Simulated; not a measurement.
# Is ThTe (Pm-3m) stable when the ions move?, part 2 of 2

How do the phonons of ThTe change with temperature at fixed cell?

DFT PBE, scalar-relativistic, plane waves, norm-conserving pseudopotentials (unnamed code's own file for Th).

So far. Step 4 (Single point at the given cell, occupations …): The static pressure at this volume is 1.1 GPa, so this functional's own equilibrium cell is larger.

## Step 5: Self-consistent phonons (continued)

0 K; each column in its own order of rank; one wavevector of each set of like ones; translations left out; no LO-TO term. Modes at 0K, by row:

```csv
q1,q2,q3,rank,harmonic (cm⁻¹),gaussian (cm⁻¹),gaussian error (cm⁻¹),hessian (cm⁻¹),hessian error (cm⁻¹),path integral (cm⁻¹),path integral error (cm⁻¹)
0,0,0,1,118.5,119.2,0,119,0,119,0.2
0,0,0,2,118.5,119.2,0,119,0,119,0.2
0,0,0,3,118.5,119.2,0,119,0,119,0.2
0,0,0.5,1,75.6,75.9,0,75.6,0,75.6,0.1
0,0,0.5,2,75.6,75.9,0,75.6,0,75.6,0.1
0,0,0.5,3,103.3,103.7,0,103.5,0,103.5,0.1
0,0,0.5,4,103.3,103.7,0,103.5,0,103.5,0.1
0,0,0.5,5,113.7,114,0,113.9,0,113.8,0.1
0,0,0.5,6,124.8,125.3,0,125.1,0,125.1,0.1
0,0.5,0.5,1,87.1,87,0,87,0,87,0
0,0.5,0.5,2,87.1,87,0,87,0,87,0
0,0.5,0.5,3,88.1,88.2,0,88.1,0,88.1,0.1
0,0.5,0.5,4,100.3,100.7,0,100.6,0,100.5,0.1
0,0.5,0.5,5,126.4,127.3,0,127.1,0,127.1,0.1
0,0.5,0.5,6,126.4,127.3,0,127.1,0,127.1,0.1
0.5,0.5,0.5,1,105.5,105.8,0,105.7,0,105.7,0.1
0.5,0.5,0.5,2,105.5,105.8,0,105.7,0,105.7,0.1
0.5,0.5,0.5,3,105.5,105.8,0,105.7,0,105.7,0.1
0.5,0.5,0.5,4,124.1,124.6,0,124.5,0,124.5,0.1
0.5,0.5,0.5,5,124.1,124.6,0,124.5,0,124.5,0.1
0.5,0.5,0.5,6,124.1,124.6,0,124.5,0,124.5,0.1
```

100 K; each column in its own order of rank; one wavevector of each set of like ones; translations left out; no LO-TO term. Modes at 100K, by row:

| q1 | q2 | q3 | rank | harmonic (cm⁻¹) | gaussian (cm⁻¹) | gaussian error (cm⁻¹) | hessian (cm⁻¹) | hessian error (cm⁻¹) | path integral (cm⁻¹) | path integral error (cm⁻¹) |
| --- | --- | --- | --- | --- | --- | --- | --- | --- | --- | --- |
| 0 | 0 | 0 | 1 | 118.5 | 119.6 | 0 | 119 | 0 | 119 | 0.1 |
| 0 | 0 | 0 | 2 | 118.5 | 119.6 | 0 | 119 | 0 | 119 | 0.1 |
| 0 | 0 | 0 | 3 | 118.5 | 119.6 | 0 | 119 | 0 | 119 | 0.1 |
| 0 | 0 | 0.5 | 1 | 75.6 | 76 | 0 | 75.4 | 0 | 75.4 | 0 |
| 0 | 0 | 0.5 | 2 | 75.6 | 76 | 0 | 75.4 | 0 | 75.4 | 0 |
| 0 | 0 | 0.5 | 3 | 103.3 | 103.9 | 0 | 103.2 | 0 | 103.2 | 0.1 |
| 0 | 0 | 0.5 | 4 | 103.3 | 103.9 | 0 | 103.2 | 0 | 103.2 | 0.1 |
| 0 | 0 | 0.5 | 5 | 113.7 | 114.1 | 0.1 | 113.8 | 0.1 | 113.8 | 0.1 |
| 0 | 0 | 0.5 | 6 | 124.8 | 125.5 | 0.1 | 125 | 0.1 | 125.1 | 0.1 |
| 0 | 0.5 | 0.5 | 1 | 87.1 | 87 | 0 | 87 | 0 | 87 | 0 |
| 0 | 0.5 | 0.5 | 2 | 87.1 | 87 | 0 | 87 | 0 | 87 | 0 |
| 0 | 0.5 | 0.5 | 3 | 88.1 | 88.3 | 0 | 87.8 | 0 | 87.9 | 0.1 |
| 0 | 0.5 | 0.5 | 4 | 100.3 | 101 | 0 | 100.5 | 0 | 100.5 | 0.1 |
| 0 | 0.5 | 0.5 | 5 | 126.4 | 127.8 | 0 | 127.3 | 0 | 127.3 | 0.1 |
| 0 | 0.5 | 0.5 | 6 | 126.4 | 127.8 | 0 | 127.3 | 0 | 127.3 | 0.1 |
| 0.5 | 0.5 | 0.5 | 1 | 105.5 | 106 | 0 | 105.7 | 0 | 105.6 | 0.1 |
| 0.5 | 0.5 | 0.5 | 2 | 105.5 | 106 | 0 | 105.7 | 0 | 105.6 | 0.1 |
| 0.5 | 0.5 | 0.5 | 3 | 105.5 | 106 | 0 | 105.7 | 0 | 105.6 | 0.1 |
| 0.5 | 0.5 | 0.5 | 4 | 124.1 | 124.9 | 0 | 124.3 | 0 | 124.3 | 0.1 |
| 0.5 | 0.5 | 0.5 | 5 | 124.1 | 124.9 | 0 | 124.3 | 0 | 124.3 | 0.1 |
| 0.5 | 0.5 | 0.5 | 6 | 124.1 | 124.9 | 0 | 124.3 | 0 | 124.3 | 0.1 |

300 K; each column in its own order of rank; one wavevector of each set of like ones; translations left out; no LO-TO term. Modes at 300K, by row:

```
 q1   q2   q3  rank  harmonic (cm⁻¹)  gaussian (cm⁻¹)  gaussian error (cm⁻¹)  hessian (cm⁻¹)  hessian error (cm⁻¹)  path integral (cm⁻¹)  path integral error (cm⁻¹)
  0    0    0     1            118.5            121.3                      0           119.7                     0                 119.6                         0.2
  0    0    0     2            118.5            121.3                      0           119.7                     0                 119.6                         0.2
  0    0    0     3            118.5            121.3                      0           119.7                     0                 119.6                         0.2
  0    0  0.5     1             75.6             76.5                      0            74.8                   0.1                  74.7                         0.1
  0    0  0.5     2             75.6             76.5                      0            74.8                   0.1                  74.7                         0.1
  0    0  0.5     3            103.3            104.9                    0.1             103                   0.1                 102.9                         0.1
  0    0  0.5     4            103.3            104.9                    0.1             103                   0.1                 102.9                         0.1
  0    0  0.5     5            113.7            114.8                    0.2             114                   0.2                 113.9                         0.2
  0    0  0.5     6            124.8            126.8                    0.1           125.3                   0.1                   125                         0.2
  0  0.5  0.5     1             87.1             86.8                      0            86.8                     0                  86.8                           0
  0  0.5  0.5     2             87.1             86.8                      0            86.8                     0                  86.8                           0
  0  0.5  0.5     3             88.1             88.4                    0.1            87.1                   0.1                  86.9                         0.2
  0  0.5  0.5     4            100.3              102                      0           100.7                     0                 100.7                         0.2
  0  0.5  0.5     5            126.4            129.8                      0           128.4                     0                 128.2                         0.2
  0  0.5  0.5     6            126.4            129.8                      0           128.4                     0                 128.2                         0.2
0.5  0.5  0.5     1            105.5            106.9                    0.1           105.9                   0.1                 105.7                         0.2
0.5  0.5  0.5     2            105.5            106.9                    0.1           105.9                   0.1                 105.7                         0.2
0.5  0.5  0.5     3            105.5            106.9                    0.1           105.9                   0.1                 105.7                         0.2
0.5  0.5  0.5     4            124.1              126                    0.1           124.4                   0.1                 124.2                         0.1
0.5  0.5  0.5     5            124.1              126                    0.1           124.4                   0.1                 124.2                         0.1
0.5  0.5  0.5     6            124.1              126                    0.1           124.4                   0.1                 124.2                         0.1
```

800 K; each column in its own order of rank; one wavevector of each set of like ones; translations left out; no LO-TO term. Modes at 800K, by row:

```
 q1   q2   q3  rank  harmonic (cm⁻¹)  gaussian (cm⁻¹)  gaussian error (cm⁻¹)  hessian (cm⁻¹)  hessian error (cm⁻¹)  path integral (cm⁻¹)  path integral error (cm⁻¹)
  0    0    0     1            118.5              125                    0.2             121                   0.2                 120.8                         0.3
  0    0    0     2            118.5              125                    0.2             121                   0.2                 120.8                         0.3
  0    0    0     3            118.5              125                    0.2             121                   0.2                 120.8                         0.3
  0    0  0.5     1             75.6               78                    0.1            73.8                   0.2                  73.6                         0.2
  0    0  0.5     2             75.6               78                    0.1            73.8                   0.2                  73.6                         0.2
  0    0  0.5     3            103.3            107.2                    0.1           102.5                   0.1                 102.5                         0.3
  0    0  0.5     4            103.3            107.2                    0.1           102.5                   0.1                 102.5                         0.3
  0    0  0.5     5            113.7              116                    0.2           114.1                   0.2                   114                         0.2
  0    0  0.5     6            124.8            129.6                    0.1             126                   0.1                 125.9                         0.2
  0  0.5  0.5     1             87.1             86.4                    0.2            85.6                   0.2                  85.4                         0.2
  0  0.5  0.5     2             87.1             86.4                    0.2            86.4                   0.2                  86.3                         0.2
  0  0.5  0.5     3             88.1             88.7                    0.2            86.4                   0.2                  86.3                         0.2
  0  0.5  0.5     4            100.3            104.6                    0.3           101.1                   0.4                   101                         0.4
  0  0.5  0.5     5            126.4            134.5                    0.1           131.2                   0.1                 131.2                         0.2
  0  0.5  0.5     6            126.4            134.5                    0.1           131.2                   0.1                 131.2                         0.2
0.5  0.5  0.5     1            105.5            108.9                    0.4           106.3                   0.4                 106.3                         0.5
0.5  0.5  0.5     2            105.5            108.9                    0.4           106.3                   0.4                 106.3                         0.5
0.5  0.5  0.5     3            105.5            108.9                    0.4           106.3                   0.4                 106.3                         0.5
0.5  0.5  0.5     4            124.1            128.7                    0.3           124.7                   0.4                 124.2                         0.4
0.5  0.5  0.5     5            124.1            128.7                    0.3           124.7                   0.4                 124.2                         0.4
0.5  0.5  0.5     6            124.1            128.7                    0.3           124.7                   0.4                 124.2                         0.4
```

By temperature, by row:

```csv
T (K),verdict,pressure (GPa),error (GPa),vibrational free energy (eV/cell),entropy (J/mol-cell/K),free energy beyond the Gaussian (eV/cell),"mean-square displacement of the first Th, sum over three axes, rings (Å²)",rings doubtful
0,stable,1.123,0.004,0.0372,0,-1.20e-5,0.00217,false
100,stable,1.239,0.0085,0.02197,37.25,-8.28e-5,0.003835,false
300,stable,1.759,0.011,-0.116,87.89,-5.91e-4,0.01032,false
800,stable,3.056,0.017,-0.7147,135.5,-0.00405,0.02775,false
```

Lowest frequency on the supercell's wavevectors (translations apart) against temperature:

```csv
temperature (K),harmonic (cm⁻¹),gaussian (cm⁻¹),hessian (cm⁻¹),path integral (cm⁻¹)
0,75.6,75.9,75.6,75.6
100,75.6,76.0,75.4,75.4
300,75.6,76.5,74.8,74.7
800,75.6,78.0,73.8,73.6
```

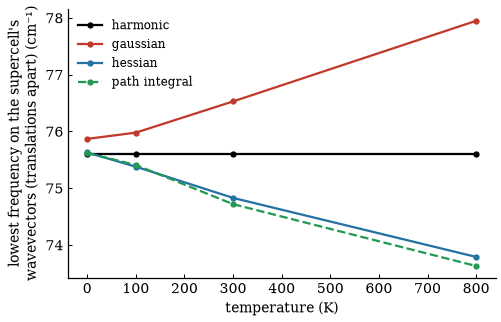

Lowest frequency on the supercell's wavevectors (translations apart), plotted against temperature.

Free-energy Hessian at 800 K, interpolated by phonopy, no LO-TO term. Phonon branches along the path, in cm⁻¹:

| point | branch 1 | branch 2 | branch 3 | branch 4 | branch 5 | branch 6 |
| --- | --- | --- | --- | --- | --- | --- |
| Γ | 0 | 0 | 0 | 121 | 121 | 121 |
| X | 74 | 74 | 102 | 102 | 114 | 126 |
| M | 86 | 86 | 86 | 101 | 131 | 131 |
| Γ | 0 | 0 | 0 | 121 | 121 | 121 |
| R | 106 | 106 | 106 | 125 | 125 | 125 |
| X | 74 | 74 | 102 | 102 | 114 | 126 |
| jump to M | 86 | 86 | 86 | 101 | 131 | 131 |
| R | 106 | 106 | 106 | 125 | 125 | 125 |

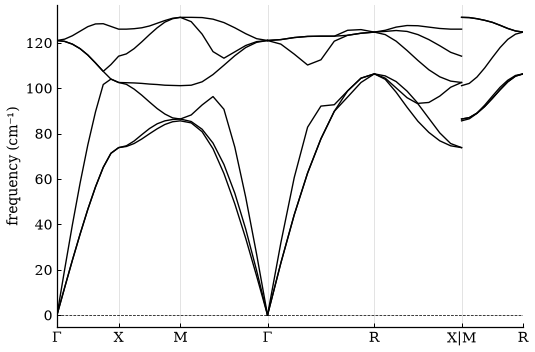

Phonon branches along the path.

The highest branch reaches 131 cm⁻¹ on this path, at M. No branch goes imaginary on this path.

## Step 6: Outcome

| Property | Result |
| --- | --- |
| 0 K | stable; softest mode 75.6 cm⁻¹ (harmonic 75.6); pressure 1.12 GPa |
| 100 K | stable; softest mode 75.4 cm⁻¹ (harmonic 75.6); pressure 1.24 GPa |
| 300 K | stable; softest mode 74.8 cm⁻¹ (harmonic 75.6); pressure 1.76 GPa |
| 800 K | stable; softest mode 73.8 cm⁻¹ (harmonic 75.6); pressure 3.06 GPa |

At fixed cell ThTe is judged stable at 0 K, stable at 100 K, stable at 300 K and stable at 800 K. The crystal is harmonically stable on these wavevectors; at fixed cell its lowest frequency is 75.6 cm⁻¹ in the harmonic picture and 73.8 cm⁻¹ from the free energy at 800 K. The free-energy curvature lies below the Gaussian's frequency because the cubic (bubble) term lowers it; of these two only the curvature can turn negative. At 800 K the largest relative shift among harmonically stable modes above 20 cm⁻¹ that exceeds three times its error is at q = (0, 0.5, 0.5): 126 cm⁻¹ becomes 131 ± 0.1 cm⁻¹, matching modes by rank. The pressure column includes 0.90 GPa of the lattice at rest on the supercell's coarser k-mesh; in the Gaussian the ions' motion adds +2.15 GPa at 800 K, from the supercell's own modes alone. The path-integral figures under 0 K were sampled at 3.3 K. The cell is held fixed, the 16-atom supercell samples only its own wavevectors, and linewidths are not included; the verdicts are statistical. The series or run stands on the volume of the database entry, not on this functional's own equilibrium cell.

Measured cost of this study's runs, whether or not they are used above (PBE, ThTe, cutoff 1120 eV), all on 1 × NVIDIA GB200 (shared by up to 2 runs) with 18 threads of Arm Neoverse V2, shared host:

| run | atoms | k-mesh | supercell | runs | wall time |
| --- | --- | --- | --- | --- | --- |
| SCF | 2 | 6×6×6 | – | 1 | 0.82 s |
| SCF | 2 | 12×12×12 | – | 2 | 1.1 s each |
| finite-displacement phonons, self-consistent phonons and interpolated qmesh | 2 in the unit cell | 10×10×10 | 2×2×2 | 1 | 7.2 min |

[Logs are printed without paths, hosts, clocks, repeated set-up lines and the standing remarks that a program may print on its own settings, such as how far it seeks lower states.]

[Hosts, paths, dates, database ids (printed as entryN), source tags and the programs' standing remarks are cut or masked in the printed files.]

[A step with changed settings may run another functional than the one named; its input shows which.]
